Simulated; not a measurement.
# Vibrational modes of NaHO

NaHO in the trigonal space group R3m; a = 3.748 Å and c = 7.393 Å. Drawn is one of the zone-centre modes. The arrows give direction and relative size of each atom's displacement. Modes computed with PBEsol by linear response, at the computed lattice constants.

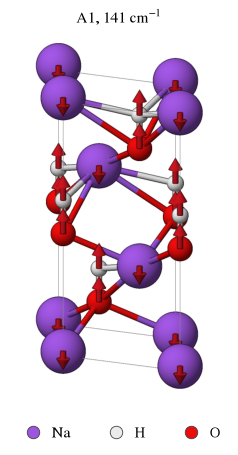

The A1 mode at 141 cm⁻¹: O has 54 % of the kinetic energy. It absorbs infrared light. The electric field that a polar vibration sets up near the zone centre splits off a longitudinal mode at a higher frequency, which isn't drawn here.

The structure is taken as given: this run doesn't tell whether it is the form that the compound takes at room conditions.

Run time: 32 s on 2 threads of Arm Neoverse V1, shared host (DFPT phonons, PBEsol, NaHO, 3 atoms, k-mesh 9×9×9, cutoff 420 eV).
